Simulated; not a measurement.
# Geometry relaxation of Hf$_{31}$GeN$_{16}$ (part 1 of 4)

- system: Hf$_{31}$GeN$_{16}$ (defect cell, 48 atoms in the cell)
- method: DFT PBE, scalar-relativistic, plane waves, PAW, spin-polarised

The structure derives from a Materials Project entry.

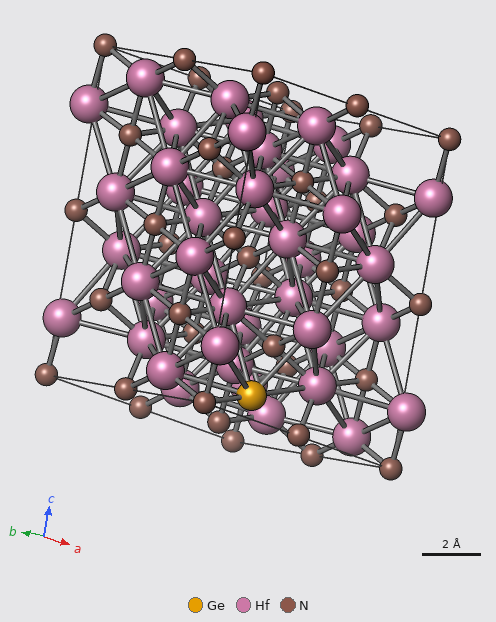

**Figure 1.** The structure as given in the input (ball-and-stick view of the cell of the calculation, seen at an oblique angle). An atom can appear more than once, as a periodic image.

### Key numbers

- outcome: converged
- electrons treated: 900
- free energy: −497855.3615 eV
- Fermi energy: 20.735 eV
- net moment of the cell: 0.00 μB
- integrated absolute moment: 0.00 μB
- final volume: 732.18 Å³
- largest force (length of the vector) at the end: 0.056 eV/Å
- hardware: 8 threads of Arm Neoverse N1, 98 GiB of memory available, shared host
- wall time: 53 min (CPU time 6.4 h)
- peak memory: 10 GiB

### Notes

Notes on the run: some starting moments were not kept. Spin–orbit coupling is left out, which matters for Hf.

### The input
```yaml
crystal:
  lattice:
    - [5.313124, 5.313124, -3.242098]
    - [-5.313124, 5.313124, 3.242098]
    - [5.313124, -5.313124, 9.726295]
  atoms:
    - { symbol: Ge, position: [0.2828703428, 0.0645532942, 0.0735210089], spin: 0.5 }
    - { symbol: Hf, position: [0.295536, 0.323884, 0.323884] }
    - { symbol: Hf, position: [0.795536, 0.573884, 0.073884] }
    - { symbol: Hf, position: [0.295536, 0.573884, 0.573884] }
    - { symbol: Hf, position: [0.295536, 0.823884, 0.823884] }
    - { symbol: Hf, position: [0.795536, 0.823884, 0.323884] }
    - { symbol: Hf, position: [0.795536, 0.073884, 0.573884] }
    - { symbol: Hf, position: [0.795536, 0.323884, 0.823884] }
    - { symbol: Hf, position: [0.204464, 0.676116, 0.176116] }
    - { symbol: Hf, position: [0.204464, 0.926116, 0.426116] }
    - { symbol: Hf, position: [0.204464, 0.176116, 0.676116] }
    - { symbol: Hf, position: [0.7027353728, 0.1824809398, 0.1776049015] }
    - { symbol: Hf, position: [0.704464, 0.426116, 0.426116] }
    - { symbol: Hf, position: [0.204464, 0.426116, 0.926116] }
    - { symbol: Hf, position: [0.704464, 0.676116, 0.676116] }
    - { symbol: Hf, position: [0.704464, 0.926116, 0.926116] }
    - { symbol: Hf, position: [0.0055273219, 0.2835761131, 0.0752882438] }
    - { symbol: Hf, position: [0.0, 0.528348, 0.323884] }
    - { symbol: Hf, position: [0.5089689885, 0.787123676, 0.0817950626] }
    - { symbol: Hf, position: [0.0, 0.778348, 0.573884] }
    - { symbol: Hf, position: [-0.0093773442, 0.0260757515, 0.8185860812] }
    - { symbol: Hf, position: [0.4960495219, 0.0239641451, 0.3204660377] }
    - { symbol: Hf, position: [0.5, 0.278348, 0.573884] }
    - { symbol: Hf, position: [0.5, 0.528348, 0.823884] }
    - { symbol: Hf, position: [0.0051256304, 0.9739421803, 0.1763362006] }
    - { symbol: Hf, position: [0.0, 0.221652, 0.426116] }
    - { symbol: Hf, position: [0.5042302938, 0.4700860835, 0.177511872] }
    - { symbol: Hf, position: [0.0, 0.471652, 0.676116] }
    - { symbol: Hf, position: [0.0011884751, 0.721863215, 0.9253814049] }
    - { symbol: Hf, position: [0.5, 0.721652, 0.426116] }
    - { symbol: Hf, position: [0.5, 0.971652, 0.676116] }
    - { symbol: Hf, position: [0.4975858799, 0.2220673767, 0.9220823864] }
    - { symbol: "N", position: [0.0004073875, 0.0028888139, 0.0011496464], spin: 0.5 }
    - { symbol: "N", position: [0.0, 0.25, 0.25] }
    - { symbol: "N", position: [0.5, 0.5, 0.0] }
    - { symbol: "N", position: [0.0, 0.5, 0.5] }
    - { symbol: "N", position: [0.0, 0.75, 0.75] }
    - { symbol: "N", position: [0.5, 0.75, 0.25] }
    - { symbol: "N", position: [0.5, 0.0, 0.5] }
    - { symbol: "N", position: [0.5, 0.25, 0.75] }
    - { symbol: "N", position: [0.0, 0.5, 0.0] }
    - { symbol: "N", position: [0.0, 0.75, 0.25] }
    - { symbol: "N", position: [0.0, 0.0, 0.5] }
    - { symbol: "N", position: [0.5024435583, 0.0003674058, 0.0032536608], spin: 0.5 }
    - { symbol: "N", position: [0.5004700773, 0.2477832753, 0.2525834204], spin: 0.5 }
    - { symbol: "N", position: [0.0, 0.25, 0.75] }
    - { symbol: "N", position: [0.5, 0.5, 0.5] }
    - { symbol: "N", position: [0.5, 0.75, 0.75] }
magnetization:
  spin_polarized: true
basis:
  ecutwfc: 420
  fft_grid_basis: typed
kpoints:
  mp_grid: { grid: [2, 2, 2] }
hamiltonian:
  xc: pbe
  pseudopotentials: { kind: paw }
scf:
  occupations: { method: gaussian, width: 0.05 }
output:
  forces: true
  stress: false
  eigenvalues: false
  bader: false
  write_density: false
  volumetric_format: npy
  populations: true
relax:
  adjacent_minimum: "off"
  max_steps: 30
  f_tol: 0.05
```

Launch command:
```bash
dft run input.yaml --threads 8 --pin off --max-ram 16384MiB --backend cpu --events-out ev --progress --plain --runs-dir out
```

### What the program printed
```
settings of this run that can trade accuracy for cost: output.eigenvalues: false. Do not mix this run's numbers with those of runs without the same settings; the input reference describes each key
Engine: dft, aarch64-unknown-linux-gnu
Pseudopotentials: kind: paw
Pseudopotential: Ge, paw, valence charge 14, recommended cutoff 420 eV (normal), Ge.paw
Pseudopotential: Hf, paw, valence charge 26, recommended cutoff 420 eV (normal), Hf.paw
Pseudopotential: N, paw, valence charge 5, recommended cutoff 420 eV (normal), N.paw
Functional definition: PBE
  parameter kappa = 0.804
  parameter beta = 0.06672455060314922
  exchange = pbe_x(kappa = kappa, mu = beta*pi^2/3)
  correlation = pbe_c(beta = beta)
Crystal: 48 atoms, lattice volume = 732.177 Å³
Basis set: ecut = 420 eV, 14327 PW (Γ), exchange–correlation on 120×120×180 points (8 copies of the dense FFT grid, shifted against one another)
Bands: 542, of which v1, the nominal top of the filled ones, is band 450 counted from 1 (449 counted from 0)
Symmetry: 1 space group operations
Space group: P1 (ITA 1), of the structure as read, at distance tolerance 9.0e-5 Å
Magnetic group: BNS 1.1 (UNI 1), of the structure as read, at distance tolerance 9.0e-5 Å
k-points: 8
Non-local potential: Ge, projectors of the file, l = 0: 2, l = 1: 2, l = 2: 3, l = 3: 1
Non-local potential: Hf, projectors of the file, l = 0: 3, l = 1: 2, l = 2: 2, l = 3: 3
Non-local potential: N, projectors of the file, l = 0: 2, l = 1: 2, l = 2: 1
PAW form: soft (Blöchl's): semilocal exchange-correlation on the pseudo side does not see the compensation charge
PAW one-centre angular grid: Ge, 590 points (default); XC on 64 Gauss nodes
PAW one-centre angular grid: Hf, 590 points (default); XC on 64 Gauss nodes
PAW one-centre angular grid: N, 110 points (default); XC on 64 Gauss nodes
Initial density: superposition of atomic densities (chi_scale 0.1, normalization cell, long waves kept (reshape's long-wave potential 0.35 eV rms))
Starting moments: Σ|m| = 2 μB on 4 of 48 sites
Initial wavefunctions: pseudopotential atomic-orbital guess
Functional: x = pbe(κ = 0.804, μ = 0.2195149727645171), c = pbe(β = 0.06672455060314922)
SCF iter   1: F=—  HF=-497860.138480 eV  |F-HF|=—  |Δ(HF+E_count)|=         —  Δρ=3.12e-2 (↑3.12e-2 ↓2.45e-2)  dr2=1.12e2  dr2_m=2.20e-1  M=0.560 μB ∫|m|=0.695 μB  β_m=0.30  ethr=3.10e-3  ⟨swp⟩=3.9  Hψ=23813  notcnv=0  defer=187
Mixer restart at iter 1: flushing history
preconditioner: auto → Kerker (q_TF=auto, 2.824 Å⁻¹)  [metal: Δε(μ)=0.001 eV  Ē_g=17.533 eV  σ=0.050 eV  W_gap=0.01  n_scr=284 (ndim 8)  ℏωp=39.7 eV  f_vac=0.000  D(μ)=26.92/eV (n_scr^D=208)]
spin=Collinear: Kerker preconditioning applied to the charge; magnetization (m = ρ↑ − ρ↓) channel mixes plain (no charge-response kernel on spin).
SCF iter   2: F=—  HF=-497855.394497 eV  |F-HF|=—  |Δ(HF+E_count)|=    4.74e0  Δρ=2.18e-2 (↑2.18e-2 ↓1.76e-2)  dr2=6.55e1  dr2_m=1.32e-1  M=0.404 μB ∫|m|=0.573 μB  β_m=0.65  ethr=3.10e-3  ⟨swp⟩=2.0  Hψ=15333  notcnv=0  defer=1069
SCF iter   3: F=—  HF=-497854.120595 eV  |F-HF|=—  |Δ(HF+E_count)|=    1.27e0  Δρ=8.22e-3 (↑6.72e-3 ↓8.22e-3)  dr2=3.72e0  dr2_m=7.93e-3  M=0.034 μB ∫|m|=0.172 μB  β_m=0.72  ethr=3.10e-3  ⟨swp⟩=2.1  Hψ=10228  notcnv=0  defer=1326
SCF iter   4: F=—  HF=-497854.554609 eV  |F-HF|=—  |Δ(HF+E_count)|=   4.34e-1  Δρ=3.39e-3 (↑3.39e-3 ↓3.34e-3)  dr2=4.36e-1  dr2_m=4.88e-4  M=-0.001 μB ∫|m|=0.069 μB  β_m=0.64  ethr=4.13e-4  ⟨swp⟩=2.4  Hψ=15397  notcnv=0  defer=1310
SCF iter   5: F=—  HF=-497854.352972 eV  |F-HF|=—  |Δ(HF+E_count)|=   2.02e-1  Δρ=1.86e-3 (↑1.86e-3 ↓1.77e-3)  dr2=1.20e-1  dr2_m=9.40e-5  M=-0.002 μB ∫|m|=0.040 μB  β_m=0.72  ethr=4.85e-5  ⟨swp⟩=2.0  Hψ=15982  notcnv=0  defer=1310
SCF iter   6: F=—  HF=-497854.406972 eV  |F-HF|=—  |Δ(HF+E_count)|=         —  Δρ=7.75e-4 (↑7.75e-4 ↓7.70e-4)  dr2=2.54e-2  dr2_m=2.19e-5  M=-0.003 μB ∫|m|=0.021 μB  β_m=0.72  ethr=1.34e-5  ⟨swp⟩=2.0  Hψ=13888  notcnv=0  defer=1310
SCF iter   7: F=—  HF=-497854.401531 eV  |F-HF|=—  |Δ(HF+E_count)|=   5.44e-3  Δρ=3.05e-4 (↑2.95e-4 ↓3.05e-4)  dr2=5.42e-3  dr2_m=7.62e-6  M=-0.003 μB ∫|m|=0.011 μB  β_m=0.77  ethr=2.82e-6  ⟨swp⟩=2.0  Hψ=15864  notcnv=0  defer=1310
SCF iter   8: F=—  HF=-497854.400574 eV  |F-HF|=—  |Δ(HF+E_count)|=   9.57e-4  Δρ=1.57e-4 (↑1.52e-4 ↓1.57e-4)  dr2=1.36e-3  dr2_m=1.12e-6  M=-0.001 μB ∫|m|=0.005 μB  β_m=0.88  ethr=6.02e-7  ⟨swp⟩=2.0  Hψ=13885  notcnv=0  defer=1310
SCF iter   9: F=—  HF=-497854.400364 eV  |F-HF|=—  |Δ(HF+E_count)|=   2.11e-4  Δρ=6.63e-5 (↑6.63e-5 ↓6.62e-5)  dr2=1.77e-4  dr2_m=1.05e-7  M=-0.000 μB ∫|m|=0.001 μB  β_m=0.70  ethr=1.52e-7  ⟨swp⟩=2.0  Hψ=15702  notcnv=0  defer=1310
SCF iter  10: F=—  HF=-497854.400164 eV  |F-HF|=—  |Δ(HF+E_count)|=   1.99e-4  Δρ=3.49e-5 (↑3.49e-5 ↓3.30e-5)  dr2=3.38e-5  dr2_m=4.80e-8  M=-0.000 μB ∫|m|=0.001 μB  β_m=0.70  ethr=1.97e-8  ⟨swp⟩=2.0  Hψ=15873  notcnv=0  defer=1310
SCF iter  11: F=-497854.400175 eV  HF=-497854.400183 eV  |F-HF|=7.89e-6  |Δ(HF+E_count)|=   1.84e-5  Δρ=1.54e-5 (↑1.54e-5 ↓1.48e-5)  dr2=1.05e-5  dr2_m=8.26e-9  M=-0.000 μB ∫|m|=0.000 μB  ethr=3.75e-9  ⟨swp⟩=2.2  Hψ=26936  notcnv=0
WARN: the starting moments were not kept: the SCF closed with an absolute magnetisation of 4.8e-4 μB, where they sum to 2 μB in size (4 sites). That is at most 0.1 of that sum. Measured as dr2_m measures the in/out step, that magnetisation stands 2.5e-9 eV from none, at or under the dr2_threshold of 6.3e-5 eV: it is no larger than a step whose dr2_m would equal this threshold. The system may hold no moment; this SCF shows only that its start led to no more than that. To try another start: raise the starting moments (crystal.atoms[].spin, magnetization.per_species, magnetization.initial_magnetization, or on a non-collinear deck that types none of these the spinor_matrix: blocks that start its atoms; where the total moment is fixed, keep their sum and leave initial_magnetization as it is; typed ones take the place of any that the run laid by itself, positive ones on a crystal's lanthanoids without a Hubbard term where scf.initial_density.shell_occupations: [] is typed) or, if the notice of its spin-set hold's release reads "site moments contracting" or "site moments show no strong build", lengthen the hold (scf.mixing.spin_hold: { on: { confirm: 4 } }). Each may lead to a state that holds a moment. A second SCF, from the converged charge density, with the starting moments and any scf.initial_density.shell_occupations laid on it anew, would have followed, and was not run: the deck does not ask for one (magnetization.retry_lost_moments is false, the default). To let it run, set magnetization.retry_lost_moments: true and run the deck again, where that key's refused combinations let it; where memory then withholds it, that run's warning says so.
SCF 1 converged in 11 iterations: F = -497854.400175 eV  dr2 = 1.05e-5
  greatest PAW one-centre occupation: 0.999 electrons in one spin orbital (limit 2), on the Ge atom at site 0 (counted from 0), in its partial waves of l = 2
relax step   1: F+E_penalty+E_count = -497854.40017478 eV  Δ(F+E_penalty+E_count) = +0.000e0 eV  max|allowed force component| = 1.156e0 eV/Å  Δτ_max = 0.0000 Å  (11 SCF iters, dr2 threshold 6.25e-5 eV, accepted)
Initial density: handed on by an earlier stage of this run
Starting moments: Σ|m| = 2 μB on 4 of 48 sites; this step starts from the density that it was given
Initial wavefunctions: those handed on with the density
iter 1 solved again at ethr=4.57e-4 eV; its pass at ethr=3.10e-3 eV (dr2=4.12e0 eV) is discarded
SCF iter   1: F=—  HF=-497855.310387 eV  |F-HF|=—  |Δ(HF+E_count)|=         —  Δρ=7.33e-3 (↑7.33e-3 ↓6.77e-3)  dr2=4.23e0  dr2_m=4.00e-2  M=-0.011 μB ∫|m|=0.062 μB  β_m=0.30  ethr=4.57e-4  ⟨swp⟩=1.0  Hψ=35788  notcnv=0  defer=511
preconditioner: auto → Kerker (q_TF=auto, 2.824 Å⁻¹)  [metal: Δε(μ)=0.033 eV  Ē_g=17.816 eV  σ=0.050 eV  W_gap=0.36  n_scr=284 (ndim 8)  ℏωp=39.7 eV  f_vac=0.000  D(μ)=19.45/eV (n_scr^D=128)]
spin=Collinear: Kerker preconditioning applied to the charge; magnetization (m = ρ↑ − ρ↓) channel mixes plain (no charge-response kernel on spin).
SCF iter   2: F=—  HF=-497855.143470 eV  |F-HF|=—  |Δ(HF+E_count)|=   1.67e-1  Δρ=5.30e-3 (↑5.30e-3 ↓4.89e-3)  dr2=2.49e0  dr2_m=2.05e-2  M=-0.011 μB ∫|m|=0.048 μB  β_m=0.65  ethr=4.57e-4  ⟨swp⟩=1.0  Hψ=8672  notcnv=0  defer=657
SCF iter   3: F=—  HF=-497854.883120 eV  |F-HF|=—  |Δ(HF+E_count)|=   2.60e-1  Δρ=9.68e-4 (↑9.68e-4 ↓9.63e-4)  dr2=1.21e-1  dr2_m=7.12e-5  M=-0.004 μB ∫|m|=0.007 μB  β_m=0.59  ethr=2.77e-4  ⟨swp⟩=2.0  Hψ=9617  notcnv=0  defer=1340
SCF iter   4: F=—  HF=-497854.856572 eV  |F-HF|=—  |Δ(HF+E_count)|=   2.65e-2  Δρ=7.14e-4 (↑7.14e-4 ↓6.91e-4)  dr2=2.94e-2  dr2_m=1.69e-4  M=-0.002 μB ∫|m|=0.006 μB  β_m=0.63  ethr=1.34e-5  ⟨swp⟩=2.0  Hψ=15596  notcnv=0  defer=1336
SCF iter   5: F=—  HF=-497854.852172 eV  |F-HF|=—  |Δ(HF+E_count)|=   4.40e-3  Δρ=2.63e-4 (↑2.63e-4 ↓2.56e-4)  dr2=3.08e-3  dr2_m=1.76e-5  M=-0.001 μB ∫|m|=0.003 μB  β_m=0.66  ethr=3.26e-6  ⟨swp⟩=2.1  Hψ=13235  notcnv=0  defer=1336
SCF iter   6: F=—  HF=-497854.852031 eV  |F-HF|=—  |Δ(HF+E_count)|=   1.41e-4  Δρ=9.96e-5 (↑9.96e-5 ↓9.92e-5)  dr2=4.48e-4  dr2_m=1.09e-6  M=-0.000 μB ∫|m|=0.001 μB  β_m=0.83  ethr=3.42e-7  ⟨swp⟩=2.0  Hψ=13892  notcnv=0  defer=1336
SCF iter   7: F=—  HF=-497854.852065 eV  |F-HF|=—  |Δ(HF+E_count)|=   3.45e-5  Δρ=4.00e-5 (↑4.00e-5 ↓4.00e-5)  dr2=8.83e-5  dr2_m=5.40e-8  M=-0.000 μB ∫|m|=0.000 μB  β_m=0.88  ethr=4.98e-8  ⟨swp⟩=2.1  Hψ=15855  notcnv=0  defer=1336
SCF iter   8: F=-497854.852003 eV  HF=-497854.852051 eV  |F-HF|=4.80e-5  |Δ(HF+E_count)|=   1.46e-5  Δρ=2.13e-5 (↑2.13e-5 ↓2.12e-5)  dr2=1.87e-5  dr2_m=8.31e-9  M=-0.000 μB ∫|m|=0.000 μB  ethr=9.28e-9  ⟨swp⟩=4.6  Hψ=28176  notcnv=0
the starting moments were not kept: the SCF closed with an absolute magnetisation of 1.6e-4 μB, where they sum to 2 μB in size (4 sites). That is at most 0.1 of that sum. Measured as dr2_m measures the in/out step, that magnetisation stands 3.8e-10 eV from none, at or under the dr2_threshold of 8.4e-5 eV: it is no larger than a step whose dr2_m would equal this threshold.
SCF 2 converged in 8 iterations: F = -497854.852003 eV  dr2 = 1.87e-5
relax step   2: F+E_penalty+E_count = -497854.85200253 eV  Δ(F+E_penalty+E_count) = -4.518e-1 eV  max|allowed force component| = 9.068e-1 eV/Å  Δτ_max = 0.1987 Å  (8 SCF iters, dr2 threshold 8.35e-5 eV, accepted)
[... from here on the SCF iterations and repeated set-up lines of each step are left out, up to the last step ...]
SCF 3 converged in 7 iterations: F = -497855.182965 eV  dr2 = 2.67e-5
relax step   3: F+E_penalty+E_count = -497855.18296527 eV  Δ(F+E_penalty+E_count) = -3.310e-1 eV  max|allowed force component| = 2.785e-1 eV/Å  Δτ_max = 0.1016 Å  (7 SCF iters, dr2 threshold 5.14e-5 eV, accepted)
SCF 4 converged in 7 iterations: F = -497855.216979 eV  dr2 = 1.24e-6
relax step   4: F+E_penalty+E_count = -497855.21697887 eV  Δ(F+E_penalty+E_count) = -3.401e-2 eV  max|allowed force component| = 1.189e-1 eV/Å  Δτ_max = 0.0353 Å  (7 SCF iters, dr2 threshold 7.31e-6 eV, accepted)
SCF 5 converged in 9 iterations: F = -497855.223716 eV  dr2 = 1.41e-8
relax step   5: F+E_penalty+E_count = -497855.22371644 eV  Δ(F+E_penalty+E_count) = -6.738e-3 eV  max|allowed force component| = 8.973e-2 eV/Å  Δτ_max = 0.0134 Å  (9 SCF iters, accepted)
SCF 6 converged in 9 iterations: F = -497855.228929 eV  dr2 = 1.60e-8
relax step   6: F+E_penalty+E_count = -497855.22892881 eV  Δ(F+E_penalty+E_count) = -5.212e-3 eV  max|allowed force component| = 8.010e-2 eV/Å  Δτ_max = 0.0185 Å  (9 SCF iters, accepted)
SCF 7 converged in 6 iterations: F = -497855.235100 eV  dr2 = 3.16e-6
relax step   7: F+E_penalty+E_count = -497855.23509965 eV  Δ(F+E_penalty+E_count) = -6.171e-3 eV  max|allowed force component| = 5.060e-2 eV/Å  Δτ_max = 0.0180 Å  (6 SCF iters, dr2 threshold 3.66e-6 eV, accepted)
SCF 8 converged in 10 iterations: F = -497855.265004 eV  dr2 = 6.41e-8
relax step   8: F+E_penalty+E_count = -497855.26500376 eV  Δ(F+E_penalty+E_count) = -2.990e-2 eV  max|allowed force component| = 1.532e-1 eV/Å  Δτ_max = 0.0801 Å  (10 SCF iters, accepted)
SCF 9 converged in 8 iterations: F = -497855.217277 eV  dr2 = 4.60e-6
relax step   9: F+E_penalty+E_count = -497855.21727693 eV  Δ(F+E_penalty+E_count) = +4.773e-2 eV  max|allowed force component| = 3.878e-1 eV/Å  Δτ_max = 0.1952 Å  (8 SCF iters, dr2 threshold 9.36e-6 eV, rejected (line search))
SCF 10 converged in 11 iterations: F = -497855.328668 eV  dr2 = 6.57e-8
```
